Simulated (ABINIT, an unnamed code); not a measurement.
# A GW chain in ABINIT: BN (P6_3/mmc), part 3 of 3

How does a plane-wave GW calculation on BN (P6_3/mmc) run from the first input to the gap?

ABINIT 10.8.3.22 (patched build); PBE and many-body steps on it, plane waves. Known limits of the many-body steps: not at the basis limit; coarse k mesh.

So far. Step 4 (Empty states on the mesh, 3×3×2 mesh, 72 bands): On this mesh the gap is 4.687 eV. The earlier step found 4.438 eV, so this mesh misses an edge. Step 5 (Screening, 3×3×2 mesh, 66 bands, screening to 176.9 eV): Local fields lower ε∞ by 7 %. On a Γ-centred mesh this coarse the value itself is usually too large, while a short band sum pulls it down.

The database entry behind the starting cell differs from later determinations by our own check (about 0.3 % short, minor phase), so it need not match the best structure at ambient conditions.

## (6) Self-energy, 3×3×2 mesh, 66 bands, screening to 176.9 eV

The self-energy is evaluated for the states that the input lists, and the levels follow from it, in one-shot runs by the linearised quasiparticle equation.

This step: G0W0 on PBE, plane waves, norm-conserving pseudopotentials.

Input file run.abi:

```
acell 3*1.0 Angstrom
rprim 
  2.498240000029 -0.000000000007 0.000000000000
  -1.249120000009 2.163539304779 0.000000000000
  0.000000000000 0.000000000000 6.635700000000
ntypat 2
znucl 5 7
natom 4
typat 1 1 2 2
xred 
  0.333333333333 0.666666666667 0.250000000000
  0.666666666667 0.333333333333 0.750000000000
  0.333333333333 0.666666666667 0.750000000000
  0.666666666667 0.333333333333 0.250000000000
pp_dirpath "pseudos"
pseudos "B.upf, N.upf"
ecut 36
ngkpt 3 3 2
nshiftk 1
shiftk 0 0 0
kptopt 1
chksymbreak 0
istwfk *1
occopt 1
irdwfk 1
optdriver 4
nband 66
gwcalctyp 0
ecutsigx 36
symsigma 1
nkptgw 2
kptgw 
  0.3333333333 0.3333333333 0.5000000000
  0.0000000000 0.0000000000 0.0000000000
bdgw 
  7 10
  7 10
ecuteps 6.5
irdscr 1
ppmodel 1
indata_prefix "in"
outdata_prefix "out"
tmpdata_prefix "tmp"
```

Command:

```console
$ abinit run.abi > log
```

Numbers of over 12 decimals in the logs are rounded to 6 here.

The program printed:

```text
.Version 10.8.3.22 of ABINIT. v10.8.2 released Aug 2026.

 Symmetries : space group P6_3/m m c (#194); Bravais hP (primitive hexag.)
[... echo of the input left out ...]
== DATASET  1 ==================================================================
-   mpi_nproc: 1, omp_nthreads: -1 (-1 if OMP is not activated)

--- !DatasetInfo
iteration_state: {dtset: 1, }
dimensions: {natom: 4, nkpt: 6, mband: 66, nsppol: 1, nspinor: 1, nspden: 1, mpw: 2505, }
cutoff_energies: {ecut:  36.0, pawecutdg:  -1.0, }
electrons: {nelect:   1.60000000E+01, charge:   0.00000000E+00, occopt:   1.00000000E+00, tsmear:   1.00000000E-02, }

 SIGMA: Calculation of the GW corrections

 Based on a program developped by R.W. Godby, V. Olevano, G. Onida, and L. Reining.
 Incorporated in ABINIT by V. Olevano, G.-M. Rignanese, and M. Torrent.
.Using double precision arithmetic ; gwpc =  8

[... cell and pseudopotentials left out ...]
--------------------------------------------------------------------------------

 ==== K-mesh for the wavefunctions ====
 Number of points in the irreducible wedge :     6
[... list of points left out ...]
 Together with 24 symmetry operations and time-reversal symmetry
 yields    18 points in the full Brillouin Zone.

 ==== Q-mesh for screening function ====
 Number of points in the irreducible wedge :     6
[... list of points left out ...]
 Together with 24 symmetry operations and time-reversal symmetry
 yields    18 points in the full Brillouin Zone.

 vcoul_init : cutoff-mode = AUXILIARY_FUNCTION
 q-points for optical limit:   1
     1)      0.000010    0.000020    0.000030
 setmesh: FFT mesh size selected  =    24x   24x   72
          total number of points  =        41472

 Number of electrons calculated from density =   16.0000; Expected =   16.0000
 average of density, n =  0.066106
 r_s =    1.5342
 omega_plasma =   24.8013 [eV]

 === KS Band Gaps ===
  >>>> For spin  1
   Minimum direct gap =   4.6865 [eV], located at k-point      :   0.3333  0.3333  0.5000
   Fundamental gap    =   4.6865 [eV], Top of valence bands at :   0.3333  0.3333  0.5000
                                       Bottom of conduction at :   0.3333  0.3333  0.5000
 SIGMA fundamental parameters:
 PLASMON POLE MODEL  1
 number of plane-waves for SigmaX                 2481
 number of plane-waves for SigmaC and W            189
 number of plane-waves for wavefunctions          2481
 number of bands                                    66
 number of independent spin polarizations            1
 number of spinorial components                      1
 number of k-points in IBZ                           6
 number of q-points in IBZ                           6
 number of symmetry operations                      24
 number of k-points in BZ                           18
 number of q-points in BZ                           18
 number of frequencies for dSigma/dE                 9
 frequency step for dSigma/dE [eV]                0.25
 number of omega for Sigma on real axis              0
 max omega for Sigma on real axis  [eV]           0.00
 zcut for avoiding poles [eV]                     0.10

 EPSILON^-1 parameters (SCR file):
 dimension of the eps^-1 matrix on file            189
 dimension of the eps^-1 matrix used               189
 number of plane-waves for wavefunctions          2481
 number of bands                                    66
 number of q-points in IBZ                           6
 number of frequencies                               2
 number of real frequencies                          1
 number of imag frequencies                          1

 matrix elements of self-energy operator (all in [eV])

 Perturbative Calculation

--- !SelfEnergy_ee
iteration_state: {dtset: 1, }
kpoint     : [   0.333,    0.333,    0.500, ]
spin       : 1
KS_gap     :    4.686
QP_gap     :    6.234
Delta_QP_KS:    1.548
data: !SigmaeeData |
     Band     E0 <VxcDFT>   SigX SigC(E0)      Z dSigC/dE  Sig(E)    E-E0       E
        7   2.846 -16.653 -19.445   2.569   0.813  -0.231 -16.834  -0.181   2.665
        8   2.846 -16.653 -19.445   2.569   0.813  -0.231 -16.834  -0.181   2.665
        9   7.533 -10.898  -5.334  -3.938   0.841  -0.189  -9.530   1.367   8.900
       10   7.533 -10.898  -5.334  -3.938   0.841  -0.189  -9.530   1.367   8.900

--- !SelfEnergy_ee
iteration_state: {dtset: 1, }
kpoint     : [   0.000,    0.000,    0.000, ]
spin       : 1
KS_gap     :    6.597
QP_gap     :    7.673
Delta_QP_KS:    1.076
data: !SigmaeeData |
     Band     E0 <VxcDFT>   SigX SigC(E0)      Z dSigC/dE  Sig(E)    E-E0       E
        7   1.549 -18.475 -22.332   3.304   0.819  -0.221 -18.928  -0.453   1.096
        8   1.549 -18.475 -22.332   3.304   0.819  -0.221 -18.928  -0.453   1.096
        9   8.146  -8.633  -4.490  -3.421   0.863  -0.159  -8.009   0.623   8.769
       10  13.178 -13.714  -7.123  -4.332   0.818  -0.223 -11.867   1.847  15.025

== END DATASET(S) ==============================================================
================================================================================

 -outvars: echo values of variables after computation  --------
           etotal      0.0000000000E+00
            nband          66
             nkpt           6
          spgroup         194
 [... the other variables as echoed above ...]

 Calculation completed.
```

Hardware: 1 MPI rank of Arm Neoverse V2, shared host.

This step gave:

- G0W0 gap on the points computed: 6.104 eV
- starting gap on the mesh: 4.687 eV
- k of the valence top: 0.3333, 0.3333, 0.5
- k of the conduction bottom: 0, 0, 0
- Z at the valence top: 0.813
- Z at the conduction bottom: 0.863
- least direct G0W0 gap on the computed points: 6.235 eV

The gap on the mesh goes from 4.69 eV to 6.10 eV, a correction of +1.42 eV. The start differs from the 4.44 eV found before because the two sample other k points.

Limits: finite bands, cutoff and mesh; coarse k mesh. v1 is the top filled band, c1 the lowest empty one. The levels before and after the correction (eV, zero at the valence-band top of each column):

```
           conduction bottom  valence top
Kohn-Sham               4.69         0.00
     G0W0               6.10         0.00
```

```
                             level  energy (eV)
Kohn-Sham  (0.333 0.333 0.5) v2-v1        0.000
Kohn-Sham  (0.333 0.333 0.5) c1-c2        4.687
Kohn-Sham                  Γ v2-v1       -1.297
Kohn-Sham                     Γ c1        5.299
Kohn-Sham                     Γ c2       10.332
     G0W0  (0.333 0.333 0.5) v2-v1        0.000
     G0W0  (0.333 0.333 0.5) c1-c2        6.235
     G0W0                  Γ v2-v1       -1.569
     G0W0                     Γ c1        6.104
     G0W0                     Γ c2       12.360
```

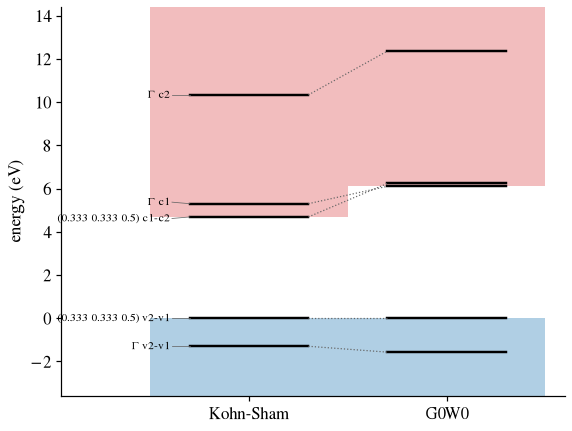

Levels before and after the correction. Shaded: valence and conduction bands.

## (8) Outcome

| Property | Result |
| --- | --- |
| PBE gap | 4.30 eV, indirect |
| G0W0 gap on the mesh | 6.10 eV |
| G0W0 gap over the zone (rigid shift) | 5.72 eV |
| GW settings | 3×3×2 mesh, 66 bands, screening to 176.9 eV, Godby-Needs plasmon pole |
| known limits | not at the basis limit; coarse k mesh |

In words: G0W0 moves the gap on the mesh from 4.69 eV to 6.10 eV (+1.42 eV), with Z of 0.81 and 0.86 at the edges. The mesh misses the band edges by 0.39 eV in all; a rigid shift gives 5.72 eV for the zone. Local fields lower the RPA ε∞ on this mesh from 5.09 to 4.73; a Γ-centred mesh this coarse tends to raise both, most where the direct gap is narrow, while a short band sum lowers them. Only 2 of the mesh's irreducible points were corrected, so a valley elsewhere could overtake. Bands and cutoff are finite, so the gap is not at the basis limit. The miss can reach some tenths of an eV and take either sign; the mesh is an error of its own. In the G0W0 run levels were corrected at 2 k points alone, so a gap called «on the mesh» is the least over those, and an edge elsewhere would be missed. A denser mesh or path gives a starting gap of 4.30 eV: the GW mesh misses a band edge, so its gaps are not the fundamental one. The 3×3×2 mesh is coarse for this cell, which bears on the long-range parts of exchange and screening.

[Paths, hosts, dates, memory and timing lines, banners, echoed tables and standing remarks are left out of the program output.]

[Logs are printed without paths, hosts, clocks, repeated set-up lines and the standing remarks that a program may print on its own settings, such as how far it seeks lower states.]

[Runs of the session that timed out or met a known fault of the program may be left out.]

[Hosts, paths, dates, database ids (printed as entryN), source tags and the programs' standing remarks are cut or masked in the printed files.]

[G0W0 gaps are taken among the corrected bands and points alone; a level outside them can change the order at an edge.]

[Where the unnamed code stands beside ABINIT at settings called matched, ABINIT's density can come from a denser mesh and the files from another edition; pairs whose starting gaps differed by over 0.03 eV were left out, so agreement reads better than it is.]
